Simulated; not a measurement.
# Single-point calculation of Si₁₆ClO₃₁ (part 1 of 2)

System: Si₁₆ClO₃₁ (defect cell, 48 atoms in the cell).
Method: DFT PBE, scalar-relativistic, plane waves, PAW, spin-polarised.

The structure derives from an entry of the Crystallography Open Database.

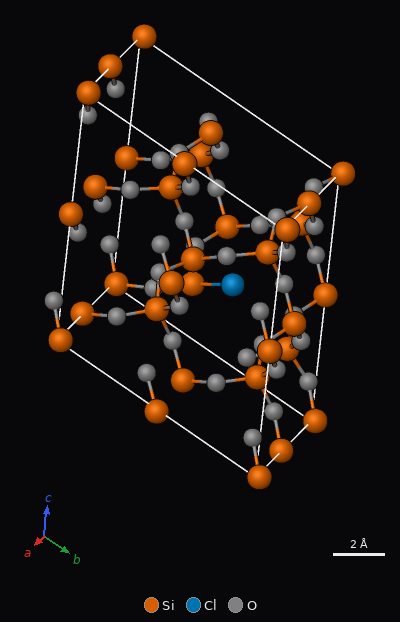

The input geometry (ball-and-stick view of the cell of the calculation, seen slightly off an axis). An atom can appear more than once, as a periodic image.

The input:
```yaml
crystal:
  lattice:
    - [9.4962, 0.0, 0.0]
    - [0.0, 9.4962, 0.0]
    - [-4.7481, -4.7481, 7.488]
  atoms:
    - { symbol: Si, position: [0.0278044639, 0.0247163844, 0.0203093797] }
    - { symbol: Si, position: [-0.0009997415, -0.0004805369, 0.5090722637] }
    - { symbol: Si, position: [0.5010772503, -0.0152503859, 0.498623038] }
    - { symbol: Si, position: [0.5267885132, -0.0033521974, -0.0015963661] }
    - { symbol: Si, position: [-0.0034115426, 0.504879284, 0.5104117954] }
    - { symbol: Si, position: [-0.0350795701, 0.4957377986, -0.0211142892] }
    - { symbol: Si, position: [0.4928067199, 0.4934996299, -0.003969431] }
    - { symbol: Si, position: [0.5100679567, 0.480435018, 0.482082059], spin: 0.11 }
    - { symbol: Si, position: [0.084208233, 0.3922236626, 0.2373054794] }
    - { symbol: Si, position: [0.1161254046, 0.3737865619, 0.7550169639] }
    - { symbol: Si, position: [0.5999607168, 0.360120818, 0.7262594895] }
    - { symbol: Si, position: [0.6364099757, 0.3673268034, 0.2466172835] }
    - { symbol: Si, position: [0.1519636744, 0.8838469801, 0.7689125578] }
    - { symbol: Si, position: [0.1157119282, 0.8760459212, 0.2497819903] }
    - { symbol: Si, position: [0.6229194225, 0.867893522, 0.2453934322] }
    - { symbol: Si, position: [0.6544397088, 0.8591639047, 0.7525915845] }
    - { symbol: Cl, position: [0.2600400033, 0.6220206423, 0.4002871809], spin: 0.09 }
    - { symbol: O, position: [0.3034687829, 0.5013764837, 0.8869358001] }
    - { symbol: O, position: [0.7819948886, 0.4940997794, 0.8448015715] }
    - { symbol: O, position: [0.8147375295, 0.5122386132, 0.3811894715] }
    - { symbol: O, position: [0.340480617, 0.9906555009, 0.8605219719] }
    - { symbol: O, position: [0.3101064544, 0.9817877322, 0.3850044091] }
    - { symbol: O, position: [0.8089773762, 0.9973876182, 0.3906952149] }
    - { symbol: O, position: [0.8379008324, 0.9893133942, 0.8665574172] }
    - { symbol: O, position: [0.1285464809, 0.2236035586, 0.136730487] }
    - { symbol: O, position: [0.122112997, 0.1881140559, 0.6325912602] }
    - { symbol: O, position: [0.6173963155, 0.1754824671, 0.6183281391] }
    - { symbol: O, position: [0.6491015473, 0.1863855614, 0.1201515806] }
    - { symbol: O, position: [0.1310755366, 0.6871921804, 0.6488724248] }
    - { symbol: O, position: [0.0864083175, 0.6847802123, 0.102179343] }
    - { symbol: O, position: [0.6221045526, 0.6795664406, 0.1187327096] }
    - { symbol: O, position: [0.6507416406, 0.6681698445, 0.6309498538], spin: 0.04 }
    - { symbol: O, position: [0.0476193835, 0.3768350137, 0.3722742404] }
    - { symbol: O, position: [0.0441333101, 0.3724615559, 0.8727928793] }
    - { symbol: O, position: [0.5388098472, 0.3657909204, 0.8545067483] }
    - { symbol: O, position: [0.5868032489, 0.3490851569, 0.3734277033], spin: 0.07 }
    - { symbol: O, position: [0.1217007738, 0.9164612173, 0.9261723397] }
    - { symbol: O, position: [0.0460491892, 0.8740142988, 0.3683869166] }
    - { symbol: O, position: [0.5468357156, 0.8588931855, 0.3565149544] }
    - { symbol: O, position: [0.600714048, 0.8699331057, 0.8883799086] }
    - { symbol: O, position: [-0.0588734375, 0.4233175964, 0.0892258949] }
    - { symbol: O, position: [-0.0093141058, 0.4320051525, 0.6248969394] }
    - { symbol: O, position: [0.4740046307, 0.4119561162, 0.5900339766], spin: 0.03 }
    - { symbol: O, position: [0.5029158029, 0.4260233365, 0.1215643615] }
    - { symbol: O, position: [0.0161817541, 0.9378161417, 0.6405153698] }
    - { symbol: O, position: [0.0211285233, 0.9704063912, 0.148524182] }
    - { symbol: O, position: [0.5136345025, 0.9386419638, 0.1217936707] }
    - { symbol: O, position: [0.5245998905, 0.9221418012, 0.6304733632] }
magnetization:
  spin_polarized: true
basis:
  ecutwfc: 420
  fft_grid_basis: typed
kpoints:
  mp_grid: { grid: [2, 2, 2] }
hamiltonian:
  xc: pbe
  pseudopotentials: { kind: paw }
scf:
  occupations: { method: gaussian, width: 0.05 }
  n_extra_bands: 18
output:
  forces: true
  stress: false
  eigenvalues: true
  bader: false
  write_density: false
  volumetric_format: npy
  populations: true
  band_densities:
    - { e_range: [-1.24, -0.63] }
    - { e_range: [0.63, 1.24] }
    - { e_range: [-0.76, -0.61] }
    - { e_range: [0.61, 0.93] }
  dos:
    e_range: [-30, 8]
    de: 0.02
    method: { smearing: { sigma: 0.03, scheme: gaussian } }
    projected: { site_lists: { Cl: [Cl], O: [O], Si: [Si] } }
checkpoint:
  read: start.run
  write: ck
  compress: false
  write_wavefunctions: false
  write_every: 100000
```

Run on 4 threads of Arm Neoverse V2, 24 GiB of memory available, shared host.

Run as:
```bash
dft run input.yaml --threads 4 --pin off --max-ram 10240MiB --backend cpu --events-out ev --progress --plain --runs-dir out
```

The program's output:
```
Warning: the band count 147 (scf.n_extra_bands) hosts the net moment |M| = 0.3400 μB (N_el = 257) but caps the reachable moment at 2·n_bands − N_el = 37.0000 μB, below the 177 bands that the automatic rule leaves for it — a moment growing past the seed, or the majority channel's smearing tail, pins there with fewer empty majority states than that count leaves; raise or omit scf.n_extra_bands unless the cap is intended
Warning: checkpoint.read: spin seed differs: saved 6c5f0f15fccd…, current e53030ce9e2f…; the loaded state replaces the seed-built initial guess (but the starting_ns of a DFT+U solve that opens without the state's occupation matrices), so the run may converge into the producing seed's basin, or, where the symmetry group that follows from this deck's starting moments and starting_ns does not hold the saved magnetisation, lose that magnetisation at its first build. Where atoms have moved since the state was saved, this difference can also decide whether moments are moved with them. A self-consistent run of this deck without the state starts from its starting moments and, under a DFT+U term, its starting_ns
scf.n_extra_bands = 18 over 129 filled bands (N_el = 257.0): the run solves 147 bands
Engine: dft, aarch64-unknown-linux-gnu
Pseudopotentials: kind: paw
Pseudopotential: Si, paw, valence charge 4, recommended cutoff 420 eV (normal), Si.paw
Pseudopotential: Cl, paw, valence charge 7, recommended cutoff 420 eV (normal), Cl.paw
Pseudopotential: O, paw, valence charge 6, recommended cutoff 420 eV (normal), O.paw
Functional definition: PBE
  parameter kappa = 0.804
  parameter beta = 0.06672455060314922
  exchange = pbe_x(kappa = kappa, mu = beta*pi^2/3)
  correlation = pbe_c(beta = beta)
Crystal: 48 atoms, lattice volume = 675.251 Å³
Basis set: ecut = 420 eV, 13185 PW (Γ), exchange–correlation on 128×128×144 points (8 copies of the dense FFT grid, shifted against one another)
Bands: 147, of which v1, the nominal top of the filled ones, is band 129 counted from 1 (128 counted from 0)
Symmetry: 1 space group operations
Space group: P1 (ITA 1), of the structure as read, at distance tolerance 8.8e-5 Å
Magnetic group: BNS 1.1 (UNI 1), of the structure as read, at distance tolerance 8.8e-5 Å
k-points: 8
Non-local potential: Si, projectors of the file, l = 0: 2, l = 1: 2, l = 2: 2
Non-local potential: Cl, projectors of the file, l = 0: 2, l = 1: 2, l = 2: 2
Non-local potential: O, projectors of the file, l = 0: 2, l = 1: 2, l = 2: 1
PAW form: soft (Blöchl's): semilocal exchange-correlation on the pseudo side does not see the compensation charge
PAW one-centre angular grid: Si, 110 points (default); XC on 64 Gauss nodes
PAW one-centre angular grid: Cl, 110 points (default); XC on 64 Gauss nodes
PAW one-centre angular grid: O, 110 points (default); XC on 64 Gauss nodes
Initial density: read from a saved state, or passed on in memory by an earlier SCF of this step, an earlier step, the calling program or the single point that the run made first
Stability of the state it starts from, as read at its close in the collinear treatment: not read negative (Ritz values of 1 − χ₀K, real part plus size of imaginary part, from 0.81 to 0.82, by its mixing steps under no symmetry); its run was given moments
Starting moments: Σ|m| = 0.34 μB on 5 of 48 sites; this step starts from the density that it was given
Initial wavefunctions: pseudopotential atomic-orbital guess
Functional: x = pbe(κ = 0.804, μ = 0.2195149727645171), c = pbe(β = 0.06672455060314922)
iter 1 solved again at ethr=1.12e-7 eV; its pass at ethr=3.10e-3 eV (dr2=2.89e-4 eV) is discarded
SCF iter   1: F=—  HF=-28893.453345 eV  |F-HF|=—  |Δ(HF+E_count)|=         —  Δρ=5.55e-7 (↑5.55e-7 ↓4.91e-7)  dr2=5.04e-9  dr2_m=2.58e-10  M=1.000 μB ∫|m|=1.045 μB  β_m=0.30  ethr=1.12e-7  ⟨swp⟩=4.4  Hψ=20202  notcnv=0
eigensolver tolerance schedule: the retry pair's looser diagonalisation over-reported the residual by 57343.93 of it (diagonalisation noise at an unbounded share of the residual, at the tolerance the schedule requests for it); recorded, not acted on — ethr = c·dr2/N_el stays at c = 1.0e-1
preconditioner: auto → Resta (q_TF=auto, 2.323 Å⁻¹)  ε∞=3.3  [insulator: Δε(μ)=1.286 eV  Ē_g=15.022 eV  σ=0.050 eV  W_gap=1.00  n_scr=144 (ndim 8)  ℏωp=22.9 eV  f_vac=0.181  D(μ)=0.00/eV (n_scr^D=0)  ε∞_Penn≈3.3]
spin=Collinear: Resta preconditioning applied to the charge; magnetization (m = ρ↑ − ρ↓) channel mixes plain (no charge-response kernel on spin).
SCF iter   2: F=—  HF=-28893.453971 eV  |F-HF|=—  |Δ(HF+E_count)|=   6.25e-4  Δρ=2.68e-7 (↑2.49e-7 ↓2.68e-7)  dr2=1.88e-9  dr2_m=1.21e-10  M=1.000 μB ∫|m|=1.045 μB  β_m=0.34  ethr=1.96e-12  ⟨swp⟩=12.0  Hψ=11656  notcnv=0
SCF iter   3: F=-28893.453971 eV  HF=-28893.453971 eV  |F-HF|=1.48e-9  |Δ(HF+E_count)|=  9.75e-10  Δρ=1.94e-7 (↑1.76e-7 ↓1.94e-7)  dr2=1.09e-9  dr2_m=6.53e-11  M=1.000 μB ∫|m|=1.045 μB  ethr=1.00e-12  ⟨swp⟩=1.0  Hψ=4776  notcnv=0
SCF 1 converged in 3 iterations: F = -28893.453971 eV  dr2 = 1.09e-9
  greatest PAW one-centre occupation: 0.918 electrons in one spin orbital (limit 2), on the Cl atom at site 16 (counted from 0), in its partial waves of l = 0
SCF converged after 3 iterations
Magnetization: 1.0000 μB (129.0000 up, 128.0000 down)
Absolute magnetization: 1.0464 μB (∫|ρ↑−ρ↓|, with the PAW one-centre terms)
Spin contamination: 0.0020 ħ² per cell (⟨S²⟩ above its minimum at these occupations)
Per-site moments (μB) at R_I (Å): [(0.00024113691830164152, 0.6685071891509352), (5.5747843673605546e-5, 0.668061427108309), (2.5821685591898746e-5, 0.6662140421174756), (7.355991887384685e-5, 0.6704318189561784), (-1.2903512503689384e-5, 0.6666849417859605), (0.00010157079070086347, 0.6657510957640056), (6.676822477892847e-5, 0.6708625503122899), (0.11089252843561982, 0.6824016542673447), (-0.0003410306707859261, 0.6673682127171342), (2.2906958538953574e-5, 0.6708027679687449), (0.00349973065101202, 0.670191734019479), (0.00033350014384368694, 0.6720744622132714), (9.994973617463479e-6, 0.6689084504347864), (-7.713797612338053e-6, 0.6658880513826125), (1.0185669765599869e-5, 0.6690938915480639), (0.0009601475651055749, 0.6715241492165834), (0.08551340591994812, 0.8529308384129402), (2.0386881417645903e-5, 0.6711179884467221), (0.0010047836674806384, 0.6657510957640056), (0.0015629026397494272, 0.6705998694654275), (0.00016375153040427363, 0.6705862330314092), (0.00020368007958683444, 0.6658880513826125), (0.00018914517075134125, 0.668061427108309), (0.0024580923222149794, 0.6692970093732339), (0.004832764655954478, 0.6698963623000974), (6.528960253254425e-5, 0.6708027679687449), (0.0009542203110261016, 0.6696858766895998), (0.0014604063734096554, 0.6735294099113275), (0.0006425379408022752, 0.6666849417859605), (0.0009704186130008605, 0.6700828679352334), (5.993270925992159e-5, 0.6728829701800063), (0.0367646479862105, 0.6717513675204997), (-0.0001656111950336135, 0.6673682127171342), (0.00016481255061166295, 0.671427338059129), (0.0024349287105050674, 0.6708625503122899), (0.0676203088564609, 0.6720744622132714), (8.241900567816186e-5, 0.6685071891509352), (0.002032185756612185, 0.6685662233660662), (0.00017871182406810007, 0.6690938915480639), (0.0003930033463746545, 0.6704318189561784), (0.0002817188490025199, 0.6722717348660705), (0.00038700266640601024, 0.6678440155342917), (0.03332482414616127, 0.670191734019479), (0.0016049293000585927, 0.6722832901658176), (8.361168807760429e-5, 0.6709230410966424), (0.0001343068083438588, 0.6699906590838955), (0.00013190533087560744, 0.6707727964650144), (-8.843326673718445e-5, 0.668541765196334)]
Free energy (F): -28893.453971 eV
Harris-Foulkes:  -28893.453971 eV  (|F-HF|=1.48e-9)
Internal energy: -28893.453971 eV  (E = F + TS)
E sigma→0 (E₀):  -28893.453971 eV
Fermi energy:    5.965386 eV
--- Per-component energies (eV) ---
  E_band       = -1291.155198
  E_kinetic    = 6411.893883
  E_local      = -17023.694182  (includes V_loc(G=0)·N_el)
  E_nonlocal   = 1902.376024
  E_hartree    = 6209.477298
  E_xc         = -3301.017185
  E_vxc        = -3820.512114  (∫ρ·V_xc dr)
  E_paw        = -13795.393695  (= ΣΔE_a)
  E_vpaw       = -1180.251719  (= ΣTr[D̂ρ^β])
  E_aug_tail   = 0.079978  (compensation charges beyond the density's cutoff)
  E_ewald      = -9297.176092
  E_smearing   = -0.000000  (= −TS)
  E_closure    = 0.000000  (closes the sum)
  Σ components = -28893.453971   (vs F -28893.453971, Δ=0.00e0)
```

Run time: the run behind this (48 atoms in its input, 3 SCF iterations) took 43 s of wall time on 4 threads of Arm Neoverse V2. The machine was shared with other jobs. The program was a development build.
